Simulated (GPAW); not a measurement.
# O K ELNES/XANES of Li2O (Fm-3m) from DFT, part 2 of 3

How does the O K edge of Li2O (Fm-3m) move when the bonds are compressed or stretched?

GPAW 26.7.0; X-ray absorption from dipole matrix elements to empty bands, plane-wave PAW PBE.

So far. Step 2 (Ground state of the crystal): The mesh shows a gap of 5.06 eV, so the hole is first treated in a charged cell, without the excited electron.

## (4) Spectrum with FCH, O atom 1

The holes are 5.6 Å apart. In GPAW the data set carries the hole's charge, so charge=0 means a charged cell and charge=-1 a neutral one. The excited electron is left out and a uniform background balances the charge. After the field has converged, empty bands are computed with the density fixed and the dipole matrix elements are summed.

The absorber has 8 Li at 2.00 Å (cubic, site symmetry m-3m).

Input file xas.py:

```python
import numpy as np
from ase import Atoms
from ase.parallel import parprint, paropen
from gpaw import GPAW, PW, FermiDirac, Mixer, MixerDif, setup_paths
from gpaw.test import gen
setup_paths.insert(0, '.')
gen('O', name='fch1s', xcname='PBE', corehole=(1, 0, 1), write_xml=True)
from gpaw.mpi import world
world.barrier()

atoms = Atoms('O6Li12',
    cell=[[-2.305, -2.305, -4.61],
     [-2.305, -2.305, 4.61],
     [-2.305, 4.61, 2.305]],
    scaled_positions=[[0, 0, 0],
     [0.66666667, 0, 0.33333333],
     [0.5, 0.5, 0],
     [0.33333333, 0, 0.66666667],
     [0.16666667, 0.5, 0.33333333],
     [0.83333333, 0.5, 0.66666667],
     [0.875, 0.625, 0],
     [0.54166667, 0.625, 0.33333333],
     [0.375, 0.125, 0],
     [0.20833333, 0.625, 0.66666667],
     [0.04166667, 0.125, 0.33333333],
     [0.70833333, 0.125, 0.66666667],
     [0.625, 0.875, 0],
     [0.29166667, 0.875, 0.33333333],
     [0.125, 0.375, 0],
     [0.95833333, 0.875, 0.66666667],
     [0.79166667, 0.375, 0.33333333],
     [0.45833333, 0.375, 0.66666667]],
    pbc=True)
atoms.calc = calc = GPAW(legacy_gpaw=True, mode=PW(500), xc='PBE', setups={0: 'fch1s'},
    kpts={'size': (3, 3, 3), 'gamma': True}, occupations=FermiDirac(0.02),
    charge=0, mixer=Mixer(0.1, 5, 50), maxiter=150,
    convergence={'density': 0.0001}, txt='scf.txt')
energy = atoms.get_potential_energy() + calc.get_reference_energy()
ef = calc.get_fermi_level()
out = dict(energy=energy, fermi=ef, forces=atoms.get_forces().tolist())
parprint(f'all-electron energy {energy:.4f} eV, Fermi level {ef:.4f} eV')
ev = np.array([[calc.get_eigenvalues(k, s) for k in range(len(calc.get_ibz_k_points()))] for s in range(calc.get_number_of_spins())])
out['homo'], out['lumo'], out['counts'] = ev[ev < ef].max(), ev[ev > ef].min(), sorted(set((ev < ef).sum((0, 2)).tolist()))
out['filled'] = (ev[:, 0] < ef).sum(1).tolist()

from ase.units import Ha
from gpaw.xas import dipole_matrix_elements
nb = int(calc.get_number_of_electrons() / 2) + 90
top, nb = nb, nb + 8 + nb // 12
nscf = calc.fixed_density(kpts={'size': (4, 4, 4), 'gamma': True}, nbands=nb,
    convergence={'bands': top, 'eigenstates': 1e-5}, maxiter=60, txt='nscf.txt')
cell = atoms.cell.array
ops = [cell.T @ U.T @ np.linalg.inv(cell.T) for U in nscf.wfs.kd.symmetry.op_scc]
filled = [24]  # bands filled in the ground state, by spin
E = np.arange(-6, 34, 0.1)
fwhm = np.interp(E, [4, 25], [0.9, 3.5])
Y, X, zero, highest = 0, 0, 1e9, 1e9
for spin in range(nscf.get_number_of_spins()):
    wfs = nscf.wfs
    A = dipole_matrix_elements(wfs.setups[0])
    eps = np.zeros((wfs.kd.nibzkpts, nb))
    d = np.zeros((3, A.shape[1], wfs.kd.nibzkpts, nb), complex)
    for kpt in wfs.kpt_u:
        if kpt.s == spin and 0 in kpt.P_ani:
            eps[kpt.k] = kpt.eps_n * Ha
            d[:, :, kpt.k] = (kpt.weight * wfs.nspins / 2) ** 0.5 * np.inner(A, kpt.P_ani[0])
    world.sum(eps)
    world.sum(d)
    T = np.einsum('amkn,bmkn->abkn', d, d.conj()).real
    T = sum(np.einsum('ai,ijkn,bj->abkn', R, T, R) for R in ops) / len(ops)
    empty = np.ones_like(eps, bool) & (np.arange(nb) >= filled[spin])
    zero, highest = min(zero, eps[empty].min()), min(highest, eps[:, top - 1].min())
    lines = [(eps, T, empty)] if spin == 0 else lines + [(eps, T, empty)]
for eps, T, empty in lines:
    f = np.einsum('aakn->akn', T).reshape(3, -1)
    x = eps.ravel() - zero
    w = np.interp(x, E, fwhm) / 2.35482
    g = np.exp(-0.5 * ((E[:, None] - x) / w) ** 2) / (w * (2 * np.pi) ** 0.5)
    Y = Y + (f * empty.ravel()) @ g.T
    X = X + (f * ~empty.ravel()) @ g.T
out.update(E=E.round(2).tolist(), xas=Y.tolist(), xes=X.tolist(), zero=zero, valid=highest - zero, nk=len(eps), nb=nb)
for i in range(0, len(E), 10):
    parprint(f'{E[i]:7.2f}', *(f'{v:10.3e}' for v in Y[:, i]))
import json
with paropen('out.json', 'w') as f:
    json.dump(out, f)
```

Run with:

```bash
OMP_NUM_THREADS=1 mpirun -n 2 gpaw python xas.py
```

Numbers of over 12 decimals in the logs are rounded to 6 here.

What it wrote:

```text
Input parameters:
  convergence: {density: 0.0001}
  kpts: {gamma: True,
         size: (3, 3, 3)}
  maxiter: 150
  mixer: {backend: pulay,
          beta: 0.1,
          method: separate,
          nmaxold: 5,
          weight: 50}
  mode: {ecut: 500.0,
         name: pw}
  occupations: {fixmagmom: False,
                name: fermi-dirac,
                width: 0.02}
  setups: {0: fch1s}
  xc: PBE

Initialize ...

[... PAW data sets ...]

Reference energy: -14123.768717  # eV

Spin-paired calculation

[... convergence settings ...]
Symmetries present (total): 4
  [... symmetry matrices ...]

27 k-points: 3 x 3 x 3 Monkhorst-Pack grid
10 k-points in the irreducible part of the Brillouin zone
       k-points in crystal coordinates                weights
   0:     0.00000000    0.00000000    0.00000000          1/27
   1:     0.00000000    0.00000000    0.33333333          2/27
   2:     0.00000000    0.33333333    0.00000000          2/27
   3:     0.00000000    0.33333333    0.33333333          4/27
   4:     0.33333333   -0.33333333    0.00000000          4/27
   5:     0.33333333   -0.33333333    0.33333333          2/27
   6:     0.33333333    0.00000000    0.00000000          4/27
   7:     0.33333333    0.00000000    0.33333333          2/27
   8:     0.33333333    0.33333333    0.00000000          4/27
   9:     0.33333333    0.33333333    0.33333333          2/27

Wave functions: Plane wave expansion
  Cutoff energy: 500.000 eV
  Number of coefficients (min, max): 3721, 3749
  Pulay-stress correction: 0.000000 eV/Ang^3 (de/decut=0.000000)
  Using FFTW library
  Wavefunction extrapolation:
    Improved wavefunction reuse through dual PAW basis

Occupation numbers: Fermi-Dirac:
  width: 0.0200  # eV

Eigensolver
   Davidson(niter=2)

Densities:
  Coarse grid: 30*30*30 grid
  Fine grid: 60*60*60 grid
  Total Charge: 1.000000

Density mixing:
  Method: separate
  Backend: pulay
  Linear mixing parameter: 0.1
  old densities: 5
  Width of damping distribution: 1.1
  Damping of long wavelength oscillations: 50

[... Hamiltonian set-up ...]
Number of atoms: 18
Number of atomic orbitals: 72
Number of bands in calculation: 33
Number of valence electrons: 48
Bands to converge: occupied

... initialized

Initializing position-dependent things.

Density initialized from atomic densities
Creating initial wave functions:
  33 bands from LCAO basis set

                Li

              Li
                LiO  Li
                   O
         Li O Li    Li O
             Li Li
              LiO   Li
                  O
             Li

Atomic positions and initial magnetic moments

Positions:
   0 O      0.000000    0.000000    0.000000    ( 0.0000,  0.0000,  0.0000)
   1 O     -2.305000   -0.000000   -2.305000    ( 0.0000,  0.0000,  0.0000)
   2 O     -2.305000   -2.305000    0.000000    ( 0.0000,  0.0000,  0.0000)
   3 O     -2.305000    2.305000    0.000000    ( 0.0000,  0.0000,  0.0000)
   4 O     -2.305000   -0.000000    2.305000    ( 0.0000,  0.0000,  0.0000)
   5 O     -4.610000    0.000000    0.000000    ( 0.0000,  0.0000,  0.0000)
   6 Li    -3.457500   -3.457500   -1.152500    ( 0.0000,  0.0000,  0.0000)
[...]
15 Li    -5.762500   -1.152500    1.152500    ( 0.0000,  0.0000,  0.0000)
  16 Li    -3.457500   -1.152500   -1.152500    ( 0.0000,  0.0000,  0.0000)
  17 Li    -3.457500    1.152500    1.152500    ( 0.0000,  0.0000,  0.0000)

Unit cell:
           periodic     x           y           z      points  spacing
  1. axis:    yes   -2.305000   -2.305000   -4.610000    30     0.1558
  2. axis:    yes   -2.305000   -2.305000    4.610000    30     0.1774
  3. axis:    yes   -2.305000    4.610000    2.305000    30     0.1630

  Lengths:   5.646074   5.646074   5.646074
  Angles:   80.405932 120.000000 109.471221

Effective grid spacing dv^(1/3) = 0.1759

iter:   1  -110.958642
iter:   2  -108.352744   -1.45  -0.83
iter:   3  -105.044839   -1.16  -0.90
iter:   4  -104.822507   -2.38  -1.11
iter:   5  -104.904531   -2.19  -1.31
iter:   6  -104.884136   -2.29  -2.03
iter:   7  -104.883372c  -4.00  -1.97
iter:   8  -104.853426   -3.33  -2.00
iter:   9  -104.849783   -3.31  -2.31
iter:  10  -104.848437c  -4.51  -2.73
iter:  11  -104.848453c  -5.27  -3.24
iter:  12  -104.848471c  -6.23  -3.37
iter:  13  -104.848478c  -5.89  -3.51
iter:  14  -104.848493c  -5.86  -3.54
iter:  15  -104.848479c  -6.09  -3.62
iter:  16  -104.848480c  -6.98  -4.05c
iter:  17  -104.848479c  -7.73c -4.18c

Converged after 17 iterations.

Dipole moment: (-0.000000, -0.000000, 0.000000) |e|*Ang

Energy contributions relative to reference atoms: (reference = -14123.768717)

Kinetic:        +88.786184
Potential:      -94.672508
External:        +0.000000
XC:             -99.163045
Entropy (-ST):   -0.000000
Local:           +0.200890
SIC:             +0.000000
--------------------------
Free energy:   -104.848479
Extrapolated:  -104.848479

Showing only first 2 kpts
 Kpt  Band  Eigenvalues  Occupancy
  0    22      1.75464    2.00000
  0    23      1.76044    2.00000
  0    24      6.52515    0.00000
  0    25      8.51776    0.00000

  1    22      1.40665    2.00000
  1    23      1.64461    2.00000
  1    24      6.77319    0.00000
[...]
Fermi level: 2.96158

Gap: 4.765 eV
Transition (v -> c):
  (s=0, k=0, n=23, [0.00, 0.00, 0.00]) -> (s=0, k=0, n=24, [0.00, 0.00, 0.00])
No difference between direct/indirect transitions

Forces in eV/Ang:
  0 O     0.00000    0.00000    0.00000
  1 O    -0.00870    0.00870    0.00000
  2 O     0.00000    0.00000    0.00000
  3 O     0.00870   -0.00870    0.00000
  4 O     0.34983   -0.34983    0.00000
  5 O    -0.34983    0.34983    0.00000
  6 Li    0.61615    0.61615   -0.58479
[...]
15 Li    0.60598   -0.47701   -0.61587
 16 Li   -0.07844   -0.05141    0.07820
 17 Li   -0.05141   -0.07844    0.07820
Scalar-relativistic atomic PBE calculation for O (Oxygen, Z=8)
Core hole in 1s state (1s occupation: 1.0)
300 radial gridpoints.
|------------------------------------------------|
|------------------------------------------------|
[... the atom generator's iteration count ...]

Energy contributions:
-------------------------
Kinetic:      +54.482386
XC:            -6.221029
Potential:   -102.872811
-------------------------
Total:        -54.611454

state      eigenvalue         ekin         rmax
-----------------------------------------------
1s^1.0 :   -21.894578    30.998381        0.126
2s^2.0 :    -1.608483     4.112072        0.796
2p^4.0 :    -1.062351     3.814965        0.685
-----------------------------------------------
(units: Bohr and Hartree)

Generating PAW setup
Kinetic energy of the core from tauc = 31.023928
Cutoffs:
rc(s)=1.300
rc(p)=1.130
rc(d)=1.170
rc(vbar)=1.300
rc(comp)=1.260
rc(nct)=1.300

Kinetic energy of the core states: 30.998381
Charge: 1.0
Core electrons: 1.0
Valence electrons: 6.0
Pseudo-core charge: 0.000187
Shape function alpha=6.299
Pseudo-electron charge 5.288669
state    eigenvalue         norm
--------------------------------
2s(2) :    -1.608483     1.066038
*s    :    -0.608483
2p(4) :    -1.062351     0.789101
*p    :    -0.062351
*d    :     0.000000
--------------------------------

Diagonalizing with gridspacing h=0.050

state   all-electron     PAW
-------------------------------
2s:      -1.608483    -1.609927
2p:      -1.062351    -1.068630
*d:                   -0.061610
*f:                   -0.013338
-------------------------------
all-electron energy -14228.6172 eV, Fermi level 2.9616 eV
[...]
31.00  3.881e-05  3.881e-05  3.897e-05
  32.00  3.832e-05  3.832e-05  3.848e-05
  33.00  3.712e-05  3.712e-05  3.765e-05
```

It took 2 min on 2 MPI ranks of Arm Neoverse V2, shared host; peak memory 0.42 GiB; 3.9 min of CPU time.

The O K spectrum, O atom 1, full core hole (charged cell) (energy from the lowest empty level; intensity scaled to a mean of 1 over the first 20 eV):

| E (eV) | intensity |
| --- | --- |
| -2.0 | 0.00 |
| -0.5 | 0.00 |
| 1.0 | 0.71 |
| 2.5 | 2.06 |
| 4.0 | 0.20 |
| 5.5 | 1.12 |
| 7.0 | 3.43 |
| 8.5 | 1.64 |
| 10.0 | 0.38 |
| 11.5 | 0.20 |
| 13.0 | 0.43 |
| 14.5 | 0.39 |
| 16.0 | 0.51 |
| 17.5 | 0.94 |
| 19.0 | 0.93 |
| 20.5 | 1.20 |
| 22.0 | 1.08 |
| 23.5 | 0.56 |
| 25.0 | 0.41 |
| 26.5 | 0.45 |
| 28.0 | 0.52 |
| 29.5 | 0.57 |

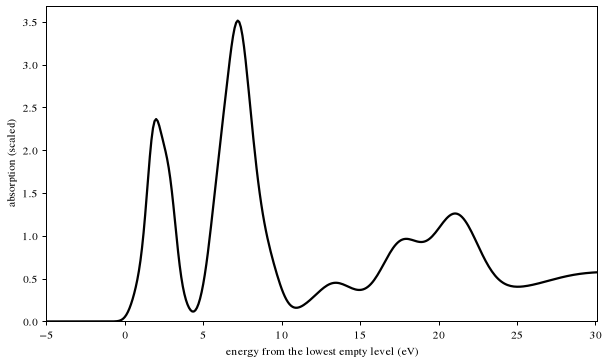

The O K edge, O atom 1, full core hole (charged cell): main maxima at 2.0, 7.2 and 21.1 eV.

Main maxima below 24 eV (height): 2.0 eV (2.36), 7.2 eV (3.52), 13.5 eV (0.45) and 21.1 eV (1.26). A K edge sees empty p states on the absorber.

The hole costs E(hole) − E(ground) = 533.95 eV, and the lowest empty level of the hole cell on the spectrum's mesh lies at 6.44 eV, which puts the zero at 540.39 eV. One term is added: -8.91 eV, since the hole is spin-paired here and a spin-polarised one costs that much less in the free atom (computed apart). The photon energy is then 531.48 eV. The functional and the charged cell's background leave an error of a few eV in such absolute values.

## (5) Reference energy of the supercell

The cell changes for the next run, so it gets a reference energy of its own.

The cell differs from the one that the last finished run ended in (a 5.646 → 5.531 Å, b 5.646 → 5.531 Å, c 5.646 → 5.531 Å).

Input file scf.py:

```python
import numpy as np
from ase import Atoms
from ase.parallel import parprint, paropen
from gpaw import GPAW, PW, FermiDirac, Mixer, MixerDif, setup_paths
from gpaw.test import gen
setup_paths.insert(0, '.')
gen('O', name='nch1s', xcname='PBE', corehole=(1, 0, 0), write_xml=True)
from gpaw.mpi import world
world.barrier()

atoms = Atoms('O6Li12',
    cell=[[-2.25794598, -2.25794598, -4.51589196],
     [-2.25794598, -2.25794598, 4.51589196],
     [-2.25794598, 4.51589196, 2.25794598]],
    scaled_positions=[[0, 0, 0],
     [0.66666667, 0, 0.33333333],
     [0.5, 0.5, 0],
     [0.33333333, 0, 0.66666667],
     [0.16666667, 0.5, 0.33333333],
     [0.83333333, 0.5, 0.66666667],
     [0.875, 0.625, 0],
     [0.54166667, 0.625, 0.33333333],
     [0.375, 0.125, 0],
     [0.20833333, 0.625, 0.66666667],
     [0.04166667, 0.125, 0.33333333],
     [0.70833333, 0.125, 0.66666667],
     [0.625, 0.875, 0],
     [0.29166667, 0.875, 0.33333333],
     [0.125, 0.375, 0],
     [0.95833333, 0.875, 0.66666667],
     [0.79166667, 0.375, 0.33333333],
     [0.45833333, 0.375, 0.66666667]],
    pbc=True)
atoms.calc = calc = GPAW(legacy_gpaw=True, mode=PW(500), xc='PBE', setups={0: 'nch1s'},
    kpts={'size': (3, 3, 3), 'gamma': True}, occupations=FermiDirac(0.02),
    charge=0, mixer=Mixer(0.1, 5, 50), maxiter=150,
    convergence={'density': 0.0001}, txt='scf.txt')
energy = atoms.get_potential_energy() + calc.get_reference_energy()
ef = calc.get_fermi_level()
out = dict(energy=energy, fermi=ef, forces=atoms.get_forces().tolist())
parprint(f'all-electron energy {energy:.4f} eV, Fermi level {ef:.4f} eV')
ev = np.array([[calc.get_eigenvalues(k, s) for k in range(len(calc.get_ibz_k_points()))] for s in range(calc.get_number_of_spins())])
out['homo'], out['lumo'], out['counts'] = ev[ev < ef].max(), ev[ev > ef].min(), sorted(set((ev < ef).sum((0, 2)).tolist()))
out['filled'] = (ev[:, 0] < ef).sum(1).tolist()
import json
with paropen('out.json', 'w') as f:
    json.dump(out, f)
```

Run with:

```bash
OMP_NUM_THREADS=1 mpirun -n 2 gpaw python scf.py
```

What it wrote:

```text
Input parameters:
  convergence: {density: 0.0001}
  kpts: {gamma: True,
         size: (3, 3, 3)}
  maxiter: 150
  mixer: {backend: pulay,
          beta: 0.1,
          method: separate,
          nmaxold: 5,
          weight: 50}
  mode: {ecut: 500.0,
         name: pw}
  occupations: {fixmagmom: False,
                name: fermi-dirac,
                width: 0.02}
  setups: {0: nch1s}
  xc: PBE

Initialize ...

[...]
--------------------------------
2s(2) :    -0.880545     1.081993
*s    :     0.119455
2p(4) :    -0.331818     0.878848
*p    :     0.668182
*d    :     0.000000
--------------------------------

Diagonalizing with gridspacing h=0.050

state   all-electron     PAW
-------------------------------
2s:      -0.880545    -0.881653
2p:      -0.331818    -0.335594
*d:                    0.049820
*f:                    0.077145
-------------------------------
all-electron energy -14762.1700 eV, Fermi level 3.1668 eV
[key lines of the parts left out:]
Converged after 12 iterations.
Dipole moment: (-0.000000, -0.000000, 0.000000) |e|*Ang
Free energy:    -83.602218
Fermi level: 3.16685
```

Elapsed: 15 s, on 2 MPI ranks; peak memory 0.27 GiB.

Reference energy: -14762.170 eV with the cores included.

## (6) Spectrum with FCH, O atom 1

Shorter bonds are expected to push antibonding states and scattering resonances up, and longer ones down; the cell is scaled to test that.

Changed against the first core-hole run: volume scale from 1 to 0.94.

Edit xas.py of step 4 so:

```diff
@@ -11,5 +11,5 @@
 atoms = Atoms('O6Li12',
-    cell=[[-2.305, -2.305, -4.61],
-     [-2.305, -2.305, 4.61],
-     [-2.305, 4.61, 2.305]],
+    cell=[[-2.25794598, -2.25794598, -4.51589196],
+     [-2.25794598, -2.25794598, 4.51589196],
+     [-2.25794598, 4.51589196, 2.25794598]],
     scaled_positions=[[0, 0, 0],
@@ -47,3 +47,3 @@
 from gpaw.xas import dipole_matrix_elements
-nb = int(calc.get_number_of_electrons() / 2) + 90
+nb = int(calc.get_number_of_electrons() / 2) + 85
 top, nb = nb, nb + 8 + nb // 12
```

Run with:

```bash
OMP_NUM_THREADS=1 mpirun -n 2 gpaw python xas.py
```

What it wrote:

```text
Input parameters:
  convergence: {density: 0.0001}
  kpts: {gamma: True,
         size: (3, 3, 3)}
  maxiter: 150
  mixer: {backend: pulay,
          beta: 0.1,
          method: separate,
          nmaxold: 5,
          weight: 50}
  mode: {ecut: 500.0,
         name: pw}
  occupations: {fixmagmom: False,
                name: fermi-dirac,
                width: 0.02}
  setups: {0: fch1s}
  xc: PBE

Initialize ...

[...]
*p    :    -0.062351
*d    :     0.000000
--------------------------------

Diagonalizing with gridspacing h=0.050

state   all-electron     PAW
-------------------------------
2s:      -1.608483    -1.609927
2p:      -1.062351    -1.068630
*d:                   -0.061610
*f:                   -0.013338
-------------------------------
all-electron energy -14228.5627 eV, Fermi level 3.4966 eV
[...]
32.00  3.860e-05  3.860e-05  3.883e-05
  33.00  3.842e-05  3.842e-05  3.841e-05
[key lines of the parts left out:]
Converged after 15 iterations.
Dipole moment: (-0.000000, -0.000000, 0.000000) |e|*Ang
Free energy:   -104.793935
Fermi level: 3.49656
```

It took 1.8 min on 2 MPI ranks; peak memory 0.41 GiB.

| E (eV) | first run | this run |
| --- | --- | --- |
| -2.0 | 0.00 | 0.00 |
| -1.0 | 0.00 | 0.00 |
| 0.0 | 0.05 | 0.03 |
| 1.0 | 0.71 | 0.51 |
| 2.0 | 2.36 | 2.36 |
| 3.0 | 1.52 | 1.82 |
| 4.0 | 0.20 | 0.33 |
| 5.0 | 0.44 | 0.16 |
| 6.0 | 1.95 | 1.31 |
| 7.0 | 3.43 | 3.05 |
| 8.0 | 2.50 | 3.12 |
| 9.0 | 1.06 | 1.60 |
| 10.0 | 0.38 | 0.78 |
| 11.0 | 0.16 | 0.27 |
| 12.0 | 0.28 | 0.20 |
| 13.0 | 0.43 | 0.35 |
| 14.0 | 0.43 | 0.45 |
| 15.0 | 0.37 | 0.40 |
| 16.0 | 0.51 | 0.37 |
| 17.0 | 0.83 | 0.58 |
| 18.0 | 0.96 | 0.90 |
| 19.0 | 0.93 | 0.99 |
| 20.0 | 1.09 | 0.96 |
| 21.0 | 1.26 | 1.12 |
| 22.0 | 1.08 | 1.26 |
| 23.0 | 0.71 | 1.07 |
| 24.0 | 0.47 | 0.72 |
| 25.0 | 0.41 | 0.48 |
| 26.0 | 0.43 | 0.41 |
| 27.0 | 0.48 | 0.43 |
| 28.0 | 0.52 | 0.47 |
| 29.0 | 0.56 | 0.52 |

Against the first run the r.m.s. difference is 23 %. A shift of +0.4 eV leaves 11 %. The highest intensity below 16 eV goes from 7.2 eV (3.52) to 7.5 eV (3.47).

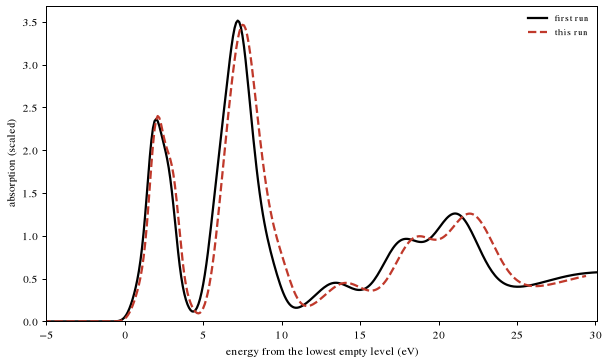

The effect of the change (volume scale from 1 to 0.94).

The photon energy of the zero moves by +0.12 eV.

## (7) Reference energy of the supercell

The cell changes for the next run, so it gets a reference energy of its own.

The cell differs from the one that the last finished run ended in (a 5.531 → 5.702 Å, b 5.531 → 5.702 Å, c 5.531 → 5.702 Å).

Edit scf.py of step 5 so:

```diff
@@ -11,5 +11,5 @@
 atoms = Atoms('O6Li12',
-    cell=[[-2.25794598, -2.25794598, -4.51589196],
-     [-2.25794598, -2.25794598, 4.51589196],
-     [-2.25794598, 4.51589196, 2.25794598]],
+    cell=[[-2.32782327, -2.32782327, -4.65564653],
+     [-2.32782327, -2.32782327, 4.65564653],
+     [-2.32782327, 4.65564653, 2.32782327]],
     scaled_positions=[[0, 0, 0],
```

Run with:

```bash
OMP_NUM_THREADS=1 mpirun -n 2 gpaw python scf.py
```

What it wrote:

```text
Input parameters:
  convergence: {density: 0.0001}
  kpts: {gamma: True,
         size: (3, 3, 3)}
  maxiter: 150
  mixer: {backend: pulay,
          beta: 0.1,
          method: separate,
          nmaxold: 5,
          weight: 50}
  mode: {ecut: 500.0,
         name: pw}
  occupations: {fixmagmom: False,
                name: fermi-dirac,
                width: 0.02}
  setups: {0: nch1s}
  xc: PBE

Initialize ...

[...]
--------------------------------
2s(2) :    -0.880545     1.081993
*s    :     0.119455
2p(4) :    -0.331818     0.878848
*p    :     0.668182
*d    :     0.000000
--------------------------------

Diagonalizing with gridspacing h=0.050

state   all-electron     PAW
-------------------------------
2s:      -0.880545    -0.881653
2p:      -0.331818    -0.335594
*d:                    0.049820
*f:                    0.077145
-------------------------------
all-electron energy -14762.6265 eV, Fermi level 2.3676 eV
[key lines of the parts left out:]
Converged after 13 iterations.
Dipole moment: (0.000000, -0.000000, -0.000000) |e|*Ang
Free energy:    -84.058773
Fermi level: 2.36757
```

It took 20 s on 2 MPI ranks; peak memory 0.28 GiB.

Reference energy: -14762.627 eV with the cores included.

(Continued in part 3 of 3.)

[Banner, clock and machine lines of the logs are left out without a mark of their own.]

[Logs are printed without paths, hosts, clocks, repeated set-up lines and the standing remarks that a program may print on its own settings, such as how far it seeks lower states.]

[Hosts, paths, dates, database ids (printed as entryN), source tags and the programs' standing remarks are cut or masked in the printed files.]

[Lists of maxima count a maximum above −3 eV only where it reaches 4 % of the highest in the window and stands out from its surroundings by 2 % of it (1.5 % where it reaches 55 %); shoulders and weaker maxima are passed over, and of the rest the first, up to two pre-edge ones and the few strongest are named.]
